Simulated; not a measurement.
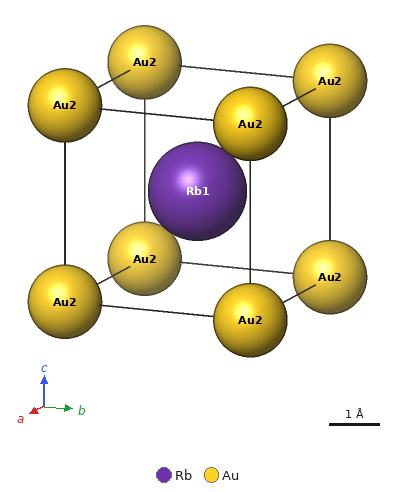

*The input geometry (spheres-only view of the cell of the calculation, seen slightly off an axis; atoms are numbered from 1 in the order of the input).*

**Single-point calculation, with input and output: RbAu**

System: RbAu (Pm-3m, 2 atoms in the cell).
Method: DFT, r2SCAN, PAW with the program's default frozen-core files, scalar-relativistic; levels and slopes on a fine mesh, no spin polarisation.

The structure derives from an entry of the Crystallography Open Database. Figures and captions count atoms from 1; the log counts them from 0 in places.

### Input file
```yaml
crystal:
  lattice:
    - [4.098, 0.0, 0.0]
    - [0.0, 4.098, 0.0]
    - [0.0, 0.0, 4.098]
  atoms:
    - { symbol: Rb, position: [0.5, 0.5, 0.5] }
    - { symbol: Au, position: [0.0, 0.0, 0.0] }
kpoints:
  mp_grid: { grid: [6, 6, 6] }
scf:
  occupations: { method: fixed }
hamiltonian:
  xc: r2scan
  pseudopotentials: { kind: paw }
output:
  forces: true
  stress: true
  eigenvalues: true
  eigenstates:
    nscf_kmesh: { grid: [10, 10, 10] }
    de_dk: true
    e_range: [-9, 10.53326528965]
checkpoint:
  write: ck
  write_wavefunctions: false
```

Hardware: 1 thread of Arm Neoverse V2, 24 GiB of memory available, shared host.

Launched with:
```bash
dft run input.yaml --threads 1 --pin off --max-ram 3072MiB --backend cpu --events-out ev --progress --plain --runs-dir out
```

### Log
```
Engine: dft, aarch64-unknown-linux-gnu
Pseudopotentials: kind: paw
Pseudopotential: Rb, paw, valence charge 9, recommended cutoff 500 eV (meta_gga), Rb.paw
Pseudopotential: Au, paw, valence charge 19, recommended cutoff 500 eV (meta_gga), Au.paw
Functional definition: r2SCAN
  parameter k0 = 0.174
  parameter k1 = 0.065
  parameter a1 = 4.9479
  exchange = r2scan_x(k0 = k0, k1 = k1, a1 = a1)
  correlation = r2scan_c
Crystal: 2 atoms, lattice volume = 68.820 Å³
Basis set: ecut = 500 eV, 1743 PW (Γ), exchange–correlation on 120×120×120 points (64 copies of the dense FFT grid, shifted against one another)
Bands: 18, of which v1, the nominal top of the filled ones, is band 14 counted from 1 (13 counted from 0)
Symmetry: 48 space group operations
Space group: Pm-3m (ITA 221), of the structure as read, at distance tolerance 4.1e-5 Å
k-points: 20 of 216
Non-local potential: Rb, projectors of the file, l = 0: 3, l = 1: 2, l = 2: 2
Non-local potential: Au, projectors of the file, l = 0: 3, l = 1: 2, l = 2: 2, l = 3: 1
PAW form: soft (Blöchl's): semilocal exchange-correlation on the pseudo side does not see the compensation charge
PAW frozen core: Rb, regenerated for the run's functional (the file was generated under x = pbe(κ = 0.804, μ = 0.2195149727645171), c = pbe(β = 0.06672455060314922))
PAW frozen core: Au, regenerated for the run's functional (the file was generated under x = pbe(κ = 0.804, μ = 0.2195149727645171), c = pbe(β = 0.06672455060314922))
PAW one-centre angular grid: Rb, 302 points (default); XC on 160 Gauss nodes
PAW one-centre angular grid: Au, 590 points (default); XC on 160 Gauss nodes
Initial density: superposition of atomic densities (neutral atoms: chi_scale 0, normalization atom), corrected by the library's trained network
Initial wavefunctions: pseudopotential atomic-orbital guess
Functional: x = r2scan, c = r2scan; τ floored in thin density (d = 2e-4 eV/Å³)
SCF iter   1: F=—  HF=-16442.103775 eV  |F-HF|=—  |Δ(HF+E_count)|=         —  Δρ=8.23e-3  dr2=7.01e-2  dr2_τ=2.43e-2  ethr=1.77e-3  ⟨swp⟩=5.0  Hψ=1562  notcnv=0  defer=37
preconditioner: auto → Resta (q_TF=auto, 2.349 Å⁻¹)  ε∞=4.5  [insulator: Δε(μ)=0.603 eV  Ē_g=10.182 eV  n_scr=18 (ndim 8)  ℏωp=19.0 eV  f_vac=0.019  ε∞_Penn≈4.5]
SCF iter   2: F=—  HF=-16442.106399 eV  |F-HF|=—  |Δ(HF+E_count)|=   2.62e-3  Δρ=2.68e-3  dr2=4.74e-3  dr2_τ=2.16e-3  ethr=2.50e-4  ⟨swp⟩=2.1  Hψ=678  notcnv=0  defer=38
SCF iter   3: F=—  HF=-16442.106335 eV  |F-HF|=—  |Δ(HF+E_count)|=   6.38e-5  Δρ=1.30e-3  dr2=1.01e-3  dr2_τ=8.74e-5  ethr=1.69e-5  ⟨swp⟩=2.5  Hψ=519  notcnv=0  defer=38
SCF iter   4: F=—  HF=-16442.106344 eV  |F-HF|=—  |Δ(HF+E_count)|=   9.32e-6  Δρ=2.34e-4  dr2=3.99e-5  dr2_τ=2.10e-6  ethr=3.62e-6  ⟨swp⟩=2.0  Hψ=683  notcnv=0  defer=39
SCF iter   5: F=—  HF=-16442.106358 eV  |F-HF|=—  |Δ(HF+E_count)|=   1.40e-5  Δρ=5.34e-5  dr2=2.00e-6  dr2_τ=1.71e-7  ethr=1.43e-7  ⟨swp⟩=3.0  Hψ=668  notcnv=0  defer=36
SCF iter   6: F=—  HF=-16442.106366 eV  |F-HF|=—  |Δ(HF+E_count)|=   7.87e-6  Δρ=9.90e-6  dr2=9.02e-8  dr2_τ=1.08e-8  ethr=7.13e-9  ⟨swp⟩=2.2  Hψ=539  notcnv=0  defer=10
SCF iter   7: F=—  HF=-16442.106366 eV  |F-HF|=—  |Δ(HF+E_count)|=   4.57e-8  Δρ=1.87e-6  dr2=2.01e-9  dr2_τ=2.82e-10  ethr=3.22e-10  ⟨swp⟩=2.8  Hψ=607  notcnv=0  defer=10
SCF iter   8: F=—  HF=-16442.106366 eV  |F-HF|=—  |Δ(HF+E_count)|=   2.77e-9  Δρ=3.27e-7  dr2=5.73e-11  dr2_τ=1.05e-11  ethr=7.16e-12  ⟨swp⟩=2.6  Hψ=622  notcnv=0  defer=10
SCF iter   9: F=-16442.106366 eV  HF=-16442.106366 eV  |F-HF|=7.28e-12  |Δ(HF+E_count)|=  7.28e-11  Δρ=7.39e-8  dr2=4.91e-12  dr2_τ=6.23e-13  ethr=1.00e-12  ⟨swp⟩=9.9  Hψ=2213  notcnv=0
SCF 1 converged in 9 iterations: F = -16442.106366 eV  dr2 = 4.91e-12
  greatest PAW one-centre occupation: 1.002 electrons in one spin orbital (limit 2), on the Au atom at site 1 (counted from 0), in its partial waves of l = 0
```

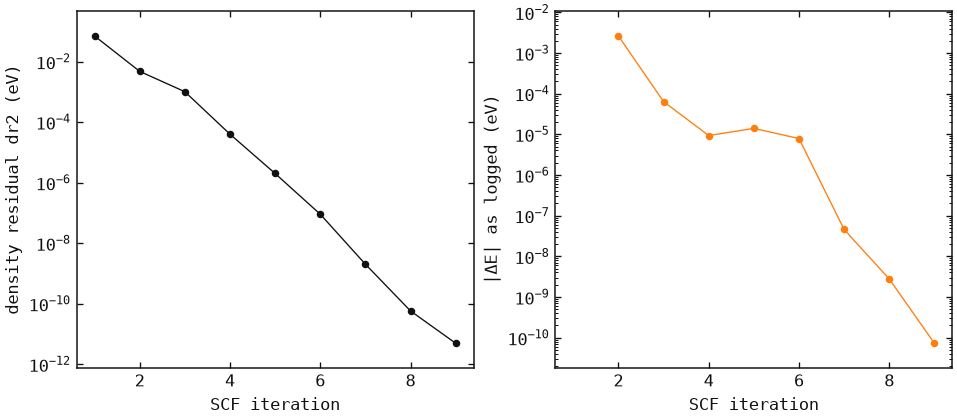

*Convergence of the self-consistent field: density residual dr2 and size of the energy change against the SCF iteration.*

The residual falls at every step.

```
NSCF: frozen V_eff on 56 k-points
SCF converged after 9 iterations
Free energy (F): -16442.106366 eV
Harris-Foulkes:  -16442.106366 eV  (|F-HF|=7.28e-12)
Internal energy: -16442.106366 eV  (E = F + TS)
E sigma→0 (E₀):  -16442.106366 eV
Fermi energy:    7.110948 eV
--- Per-component energies (eV) ---
  E_band       = -512.869661
  E_kinetic    = 802.523698
  E_local      = -3474.109638  (includes V_loc(G=0)·N_el)
  E_nonlocal   = 246.523146
  E_hartree    = 1378.294238
  E_xc         = -343.231974
  E_vxc        = -459.728338  (∫ρ·V_xc dr)
  E_paw        = -12366.612088  (= ΣΔE_a)
  E_vpaw       = -415.048771  (= ΣTr[D̂ρ^β])
  E_aug_tail   = 0.000737  (compensation charges beyond the density's cutoff)
  E_vtau       = 30.381166  (kinetic-family band-sum trace: ∫τ·v_τ [+ j·A + Jᵃ·Aᵃ] dr)
  E_ewald      = -2685.171234
  E_core_change = -0.323251  (= ΣΔE_core)
  E_smearing   = -0.000000  (= −TS)
  E_closure    = -0.000000  (closes the sum)
  Σ components = -16442.106366   (vs F -16442.106366, Δ=0.00e0)
--- Forces (eV/Å), atoms counted from 1 ---
  atom   1  Rb     0.00000000     0.00000000     0.00000000
  atom   2  Au    -0.00000000    -0.00000000     0.00000000
  max |Σ_I F_I| component: 2.47e-29 eV/Å
--- Stress (GPa, compression-positive) ---
        0.016776      -0.000000       0.000000
       -0.000000       0.016776       0.000000
        0.000000       0.000000       0.016776
  P = ⅓ Tr σ = 0.0168 GPa (0.168 kbar)
--- Band table (eV; the first three rows and the last of 20) ---
  k-point 0: bands = ["-98.9825", "-49.8522", "-49.8522", "-49.8522", "-20.9721", "-4.3901", "-4.3901", "-4.3901", "3.1818", "3.9506", "3.9506", "4.4524", "4.4524", "4.4524", "12.1549", "12.1549", "13.8217", "13.8217"]
  k-point 1: bands = ["-98.9825", "-49.8524", "-49.8522", "-49.8522", "-20.9666", "-4.5021", "-4.3837", "-4.3837", "3.5098", "3.9745", "4.0693", "4.4352", "4.4352", "4.4610", "11.1167", "12.1448", "13.3499", "13.3499"]
  k-point 2: bands = ["-98.9825", "-49.8529", "-49.8521", "-49.8521", "-20.9554", "-4.7132", "-4.3708", "-4.3708", "4.0233", "4.0458", "4.4022", "4.4022", "4.4784", "4.6650", "8.9682", "12.1226", "12.6665", "12.6665"]
  k-point 19: bands = ["-98.9825", "-49.8530", "-49.8530", "-49.8530", "-20.9093", "-4.6691", "-4.6691", "-4.6691", "4.2785", "4.2785", "4.2785", "4.7200", "4.7200", "7.1109", "9.0259", "9.0259", "9.0259", "15.8441"]
--- Fermi surface from the table of eigenstates not read: on its mesh, or on one of the eight of every second point, the electrons fill whole bands (an insulator's do; a metal wants a denser output.eigenstates.nscf_kmesh) ---
```

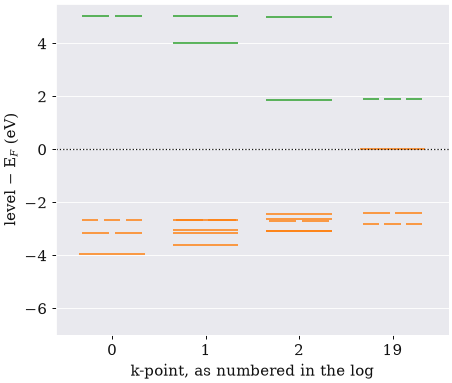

*Kohn–Sham levels near the Fermi level (dotted) at the few k-points that the log prints; levels within 0.02 eV of each other stand side by side.*

Among these points the highest filled and lowest empty levels are 1.86 eV apart; the gap on the full mesh, 0.53 eV, has an edge at a point that isn't printed.

### Results in brief

```csv
quantity,value
outcome,converged
space group (tolerance 0.01 Å),Pm-3m (221)
electrons treated,28
free energy,−16442.1064 eV
Fermi energy,7.111 eV
gap on the k-point mesh,0.53 eV
pressure,0.02 GPa
largest force (length of the vector),under 0.001 eV/Å
wall time,11 s
peak memory,0.42 GiB
```

### Remarks

Spin–orbit coupling is left out, which matters for Au.
